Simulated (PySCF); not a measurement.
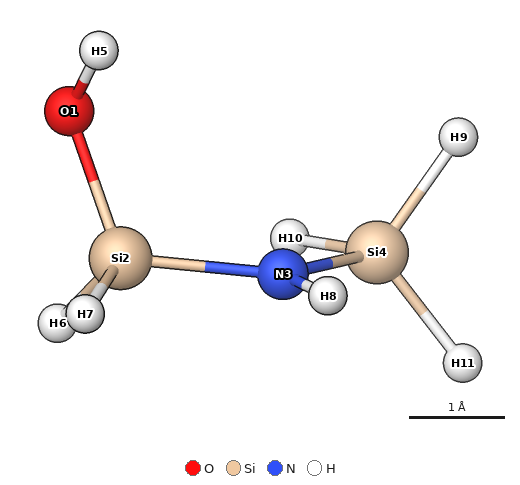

**Figure 1.** The structure (ball-and-stick view, seen at a tilt; atoms are numbered from 1 in the order of the input). Bond lengths as drawn: H–N 1.01 Å, H–O 0.96 Å, H–Si 1.48 to 1.49 Å, N–Si 1.72 to 1.73 Å and O–Si 1.65 Å.

## Run report: Si$_{2}$NH$_{7}$O, property calculation

Si$_{2}$NH$_{7}$O, SMILES O[SiH2]N[SiH3], computed with CAM-B3LYP/def2-TZVP, RKS (PySCF 2.14.0).

The geometry comes from this level: PBE0-D4/def2-TZVP.

## Input (input.py)
```python
import numpy
from pyscf import gto, scf, dft, lo

molecule = gto.M(
    atom='''
O   -0.630600   1.585500  -1.507900
Si  -0.164500   1.375000   0.056000
N    0.618600  -0.124300   0.368100
Si  -0.088300  -1.701900   0.365900
H    0.048400   1.563500  -2.183600
H   -1.438400   1.461200   0.801200
H    0.805000   2.425200   0.469200
H    1.612400  -0.070400   0.538300
H    0.373000  -2.532700  -0.780600
H   -1.557300  -1.513600   0.268200
H    0.246900  -2.440500   1.613300
''',
    verbose=4,
    spin=0,
    max_memory=40,
    basis='def2-tzvp',
    charge=0,
)

mf = dft.RKS(molecule, xc='cam-b3lyp')
mf.max_cycle = 60
mf.direct_scf_tol = 1e-08
mf.grids.level = 4
mf.conv_tol = 1e-08
mf.kernel()

energy = mf.e_tot
print('Final energy', energy)
dip = mf.dip_moment()
pop, q = mf.mulliken_pop()
quad = mf.quad_moment()
occ = mf.mo_coeff[:, mf.mo_occ > 0]
iaos = lo.vec_lowdin(lo.iao.iao(molecule, occ), mf.get_ovlp())
c = iaos.T @ mf.get_ovlp() @ occ
pop_iao, q_iao = scf.hf.mulliken_pop(lo.iao.reference_mol(molecule), (c * mf.mo_occ[mf.mo_occ > 0]) @ c.T, numpy.eye(c.shape[0]), verbose=0)
print('IAO charges', numpy.round(q_iao, 4))
```

Hardware: 1 thread of Arm Neoverse V2, 24 GiB of memory available, shared host.

Command:
```bash
OMP_NUM_THREADS=1 python input.py
```

## Log
```
PySCF version 2.14.0

[INPUT] num. atoms = 11
[INPUT] num. electrons = 50
[INPUT] charge = 0
[INPUT] spin (= nelec alpha-beta = 2S) = 0
[INPUT] symmetry False subgroup None
[INPUT] Mole.unit = angstrom
[INPUT] Symbol           X                Y                Z      unit          X                Y                Z       unit  Magmom
[INPUT]  1 O     -0.630600000000   1.585500000000  -1.507900000000 AA   -1.191661294151   2.996160770498  -2.849518023232 Bohr   0.0
[INPUT]  2 Si    -0.164500000000   1.375000000000   0.056000000000 AA   -0.310859947491   2.598373421277   0.105824662976 Bohr   0.0
[INPUT]  3 N      0.618600000000  -0.124300000000   0.368100000000 AA    1.168984580656  -0.234892957283   0.695608186452 Bohr   0.0
[INPUT]  4 Si    -0.088300000000  -1.701900000000   0.365900000000 AA   -0.166862816799  -3.216124891397   0.691450788978 Bohr   0.0
[INPUT]  5 H      0.048400000000   1.563500000000  -2.183600000000 AA    0.091462744429   2.954586795757  -4.126405965600 Bohr   0.0
[INPUT]  6 H     -1.438400000000   1.461200000000   0.801200000000 AA   -2.718182057574   2.761267813214   1.514048571002 Bohr   0.0
[INPUT]  7 H      0.805000000000   2.425200000000   0.469200000000 AA    1.521229530275   4.582963797295   0.886659497646 Bohr   0.0
[INPUT]  8 H      1.612400000000  -0.070400000000   0.538300000000 AA    3.046994403249  -0.133036719169   1.017239572853 Bohr   0.0
[INPUT]  9 H      0.373000000000  -2.532700000000  -0.780600000000 AA    0.704867844463  -4.786109355686  -1.475120212835 Bohr   0.0
[INPUT] 10 H     -1.557300000000  -1.513600000000   0.268200000000 AA   -2.942870493785  -2.860289462142   0.506824546608 Bohr   0.0
[INPUT] 11 H      0.246900000000  -2.440500000000   1.613300000000 AA    0.466573380155  -4.611876607001   3.048695156761 Bohr   0.0

nuclear repulsion = 228.989309990314
number of shells = 76
number of NR pGTOs = 274
number of NR cGTOs = 178
basis = def2-tzvp
ecp = {}

******** <class 'pyscf.dft.rks.RKS'> ********
method = RKS
initial guess = minao
damping factor = 0
level_shift factor = 0
DIIS = <class 'pyscf.scf.diis.CDIIS'>
diis_start_cycle = 1
diis_space = 8
diis_damp = 0
SCF conv_tol = 1e-08
SCF conv_tol_grad = None
SCF max_cycles = 60
direct_scf = True
direct_scf_tol = 1e-08
XC library pyscf.dft.libxc version 7.0.0
    S. Lehtola, C. Steigemann, M. J.T. Oliveira, and M. A.L. Marques.,  SoftwareX 7, 1–5 (2018)
XC functionals = cam-b3lyp
    T. Yanai, D. P. Tew, and N. C. Handy.,  Chem. Phys. Lett. 393, 51 (2004)
radial grids:
    Treutler-Ahlrichs [JCP 102, 346 (1995); DOI:10.1063/1.469408] (M4) radial grids

becke partition: Becke, JCP 88, 2547 (1988); DOI:10.1063/1.454033
pruning grids: <function nwchem_prune>
grids dens level: 4
symmetrized grids: False
atomic radii adjust function: <function treutler_atomic_radii_adjust>
small_rho_cutoff = 0
Set gradient conv threshold to 0.0001
Initial guess from minao.
tot grids = 223928
init E= -713.347699360972
  HOMO = -0.322497563385667  LUMO = -0.0140049071332001  gap/eV = 8.39451
cycle= 1 E= -713.188754185087  delta_E= 0.159  |g|= 0.815  |ddm|= 2.34
  HOMO = -0.235931446097309  LUMO = 0.0462648572363601  gap/eV = 7.67895
cycle= 2 E= -713.117711762971  delta_E= 0.071  |g|= 1.05  |ddm|=    1
  HOMO = -0.336559777038055  LUMO = 0.0357761689336344  gap/eV = 10.13178
cycle= 3 E= -713.308107976854  delta_E= -0.19  |g|= 0.0632  |ddm|= 0.617
  HOMO = -0.339972331193198  LUMO = 0.0382120623000395  gap/eV = 10.29092
cycle= 4 E= -713.308605902267  delta_E= -0.000498  |g|= 0.0381  |ddm|= 0.0504
  HOMO = -0.334977005341572  LUMO = 0.0392741343047531  gap/eV = 10.18389
cycle= 5 E= -713.308858270688  delta_E= -0.000252  |g|= 0.00909  |ddm|= 0.0234
  HOMO = -0.336514736047452  LUMO = 0.0387727774384143  gap/eV = 10.21209
cycle= 6 E= -713.308875035151  delta_E= -1.68e-05  |g|= 0.00102  |ddm|= 0.00585
  HOMO = -0.336408248769578  LUMO = 0.0387948950259931  gap/eV = 10.20980
cycle= 7 E= -713.308875355799  delta_E= -3.21e-07  |g|= 0.000185  |ddm|= 0.0014
  HOMO = -0.336400976776699  LUMO = 0.0387954385800619  gap/eV = 10.20961
cycle= 8 E= -713.308875350498  delta_E= 5.3e-09  |g|= 4.74e-05  |ddm|= 0.000238
  HOMO = -0.336400521889219  LUMO = 0.0387963918919468  gap/eV = 10.20963
```

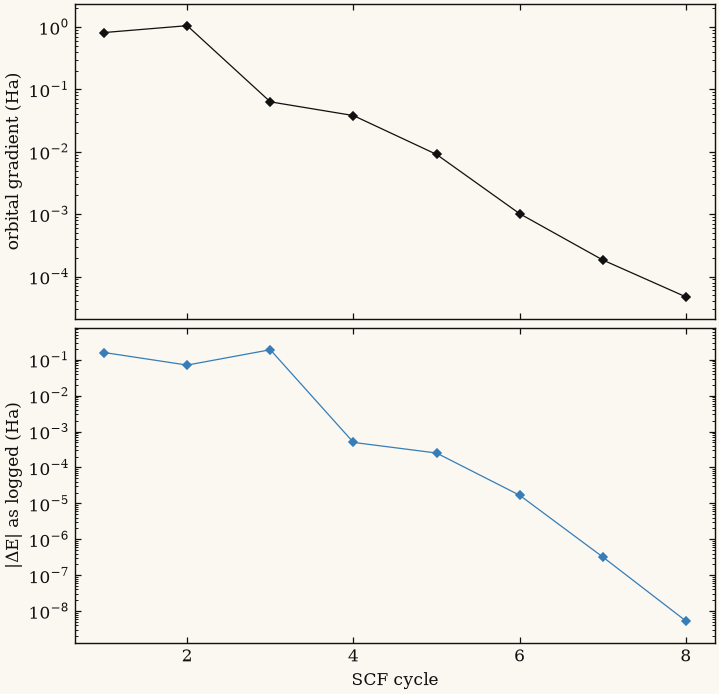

**Figure 2.** Convergence of the self-consistent field: orbital gradient and size of the energy change against the SCF cycle. The residual falls almost steadily, with no more than small rises.

```
Extra cycle  E= -713.308875361983  delta_E= -1.15e-08  |g|= 3.68e-05  |ddm|= 8.62e-05
converged SCF energy = -713.308875361983
Final energy -713.3088753619829
Dipole moment(X, Y, Z, Debye):  2.20665, -0.20269, -0.29555
 ** Mulliken pop  **
pop of  0 O 1s            0.79196
pop of  0 O 2s            1.17866
pop of  0 O 3s            0.58164
pop of  0 O 4s            0.89252
pop of  0 O 5s            0.28439
pop of  0 O 2px           0.63904
pop of  0 O 2py           0.70721
pop of  0 O 2pz           0.58994
pop of  0 O 3px           0.62407
pop of  0 O 3py           0.69661
pop of  0 O 3pz           0.59257
pop of  0 O 4px           0.29785
pop of  0 O 4py           0.42149
pop of  0 O 4pz           0.20109
pop of  0 O 3dxy          0.00014
pop of  0 O 3dyz          0.00004
pop of  0 O 3dz^2         0.00013
pop of  0 O 3dxz          0.00104
pop of  0 O 3dx2-y2       0.00040
pop of  0 O 4dxy          0.00192
pop of  0 O 4dyz          0.00141
pop of  0 O 4dz^2         0.00169
pop of  0 O 4dxz          0.00728
pop of  0 O 4dx2-y2       0.00334
pop of  0 O 4f-3          0.00003
pop of  0 O 4f-2          0.00002
pop of  0 O 4f-1          0.00018
pop of  0 O 4f+0          0.00018
pop of  0 O 4f+1          0.00036
pop of  0 O 4f+2          0.00027
pop of  0 O 4f+3          0.00009
pop of  1 Si 1s           2.00485
pop of  1 Si 2s           0.56900
pop of  1 Si 3s           1.39528
pop of  1 Si 4s           0.84241
pop of  1 Si 5s           0.29881
pop of  1 Si 2px          1.37954
pop of  1 Si 2py          1.37721
pop of  1 Si 2pz          1.37609
pop of  1 Si 3px          0.55761
pop of  1 Si 3py          0.55826
pop of  1 Si 3pz          0.55931
pop of  1 Si 4px          0.21774
pop of  1 Si 4py          0.20713
pop of  1 Si 4pz          0.20177
pop of  1 Si 5px          0.44179
pop of  1 Si 5py          0.37435
pop of  1 Si 5pz          0.29922
pop of  1 Si 6px          0.11480
pop of  1 Si 6py          0.08218
pop of  1 Si 6pz          0.06659
pop of  1 Si 3dxy         0.05393
pop of  1 Si 3dyz         0.05247
pop of  1 Si 3dz^2        0.06252
pop of  1 Si 3dxz         0.05773
pop of  1 Si 3dx2-y2      0.03187
pop of  1 Si 4dxy         0.04400
pop of  1 Si 4dyz         0.06042
pop of  1 Si 4dz^2        0.03251
pop of  1 Si 4dxz         0.08571
pop of  1 Si 4dx2-y2      0.03407
pop of  1 Si 4f-3         0.00872
pop of  1 Si 4f-2         0.00777
pop of  1 Si 4f-1         0.01736
pop of  1 Si 4f+0         0.01641
pop of  1 Si 4f+1         0.01198
pop of  1 Si 4f+2         0.00996
pop of  1 Si 4f+3         0.00625
pop of  2 N 1s            0.81682
pop of  2 N 2s            1.15457
pop of  2 N 3s            0.53366
pop of  2 N 4s            0.76936
pop of  2 N 5s            0.15711
pop of  2 N 2px           0.48941
pop of  2 N 2py           0.52365
pop of  2 N 2pz           0.58484
pop of  2 N 3px           0.49956
pop of  2 N 3py           0.55131
pop of  2 N 3pz           0.64142
pop of  2 N 4px           0.15345
pop of  2 N 4py           0.17790
pop of  2 N 4pz           0.44294
pop of  2 N 3dxy          0.00034
pop of  2 N 3dyz          0.00011
pop of  2 N 3dz^2         0.00043
pop of  2 N 3dxz          0.00013
pop of  2 N 3dx2-y2       0.00155
pop of  2 N 4dxy          0.00234
pop of  2 N 4dyz          0.00271
pop of  2 N 4dz^2         0.00198
pop of  2 N 4dxz          0.00058
pop of  2 N 4dx2-y2       0.00315
pop of  2 N 4f-3          0.00015
pop of  2 N 4f-2          0.00007
pop of  2 N 4f-1          0.00034
pop of  2 N 4f+0          0.00048
pop of  2 N 4f+1          0.00043
pop of  2 N 4f+2          0.00014
pop of  2 N 4f+3          0.00031
pop of  3 Si 1s           2.00479
pop of  3 Si 2s           0.56884
pop of  3 Si 3s           1.39575
pop of  3 Si 4s           0.87945
pop of  3 Si 5s           0.36870
pop of  3 Si 2px          1.37809
pop of  3 Si 2py          1.37715
pop of  3 Si 2pz          1.37849
pop of  3 Si 3px          0.55880
pop of  3 Si 3py          0.55812
pop of  3 Si 3pz          0.55908
pop of  3 Si 4px          0.21047
pop of  3 Si 4py          0.20971
pop of  3 Si 4pz          0.21129
pop of  3 Si 5px          0.45543
pop of  3 Si 5py          0.37009
pop of  3 Si 5pz          0.47967
pop of  3 Si 6px          0.12608
pop of  3 Si 6py          0.06273
pop of  3 Si 6pz          0.13952
pop of  3 Si 3dxy         0.02625
pop of  3 Si 3dyz         0.06239
pop of  3 Si 3dz^2        0.02910
pop of  3 Si 3dxz         0.00937
pop of  3 Si 3dx2-y2      0.04459
pop of  3 Si 4dxy         0.01973
pop of  3 Si 4dyz         0.07948
pop of  3 Si 4dz^2        0.02176
pop of  3 Si 4dxz         0.01044
pop of  3 Si 4dx2-y2      0.05209
pop of  3 Si 4f-3         0.00871
pop of  3 Si 4f-2         0.00718
pop of  3 Si 4f-1         0.00609
pop of  3 Si 4f+0         0.00485
pop of  3 Si 4f+1         0.00331
pop of  3 Si 4f+2         0.00259
pop of  3 Si 4f+3         0.00645
pop of  4 H 1s            0.25569
pop of  4 H 2s            0.33450
pop of  4 H 3s            0.04466
pop of  4 H 2px           0.01637
pop of  4 H 2py           0.01612
pop of  4 H 2pz           0.01929
pop of  5 H 1s            0.25375
pop of  5 H 2s            0.52611
pop of  5 H 3s            0.27265
pop of  5 H 2px           0.00550
pop of  5 H 2py           0.00063
pop of  5 H 2pz           0.00205
pop of  6 H 1s            0.25343
pop of  6 H 2s            0.52686
pop of  6 H 3s            0.29222
pop of  6 H 2px           0.00313
pop of  6 H 2py           0.00369
pop of  6 H 2pz           0.00109
pop of  7 H 1s            0.26623
pop of  7 H 2s            0.41244
pop of  7 H 3s            0.05675
pop of  7 H 2px           0.02026
pop of  7 H 2py           0.00913
pop of  7 H 2pz           0.01326
pop of  8 H 1s            0.25144
pop of  8 H 2s            0.52920
pop of  8 H 3s            0.27353
pop of  8 H 2px           0.00129
pop of  8 H 2py           0.00265
pop of  8 H 2pz           0.00443
pop of  9 H 1s            0.25037
pop of  9 H 2s            0.52847
pop of  9 H 3s            0.25325
pop of  9 H 2px           0.00690
pop of  9 H 2py           0.00068
pop of  9 H 2pz           0.00078
pop of  10 H 1s           0.25118
pop of  10 H 2s           0.52834
pop of  10 H 3s           0.27031
pop of  10 H 2px          0.00100
pop of  10 H 2py          0.00222
pop of  10 H 2pz          0.00510
 ** Mulliken atomic charges  **
charge of    0O =     -0.51756
charge of    1Si =      0.48236
charge of    2N =     -0.51123
charge of    3Si =      0.31338
charge of    4H =      0.31337
charge of    5H =     -0.06069
charge of    6H =     -0.08041
charge of    7H =      0.22193
charge of    8H =     -0.06254
charge of    9H =     -0.04046
charge of   10H =     -0.05815
Traceless quadrupole moment (Debye*A):

IAO charges [-0.8109  1.144  -0.9788  0.8042  0.3653 -0.1655 -0.1813  0.2746 -0.1611
 -0.1369 -0.1537]
```

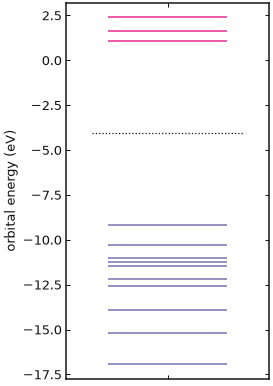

**Figure 3.** Orbital energies near the frontier; the dotted line parts filled from empty levels, and levels within 0.02 eV of each other stand side by side. Highest filled −9.15 eV, lowest empty 1.06 eV, 10.21 eV apart.

## Summary

| quantity | value |
| --- | --- |
| outcome | converged |
| total energy | −713.308875 hartree |
| basis functions | 178 |
| HOMO | −9.15 eV |
| LUMO | 1.06 eV |
| dipole moment | 2.24 D |
| wall time | 68 s |
| peak memory | 0.17 GiB |
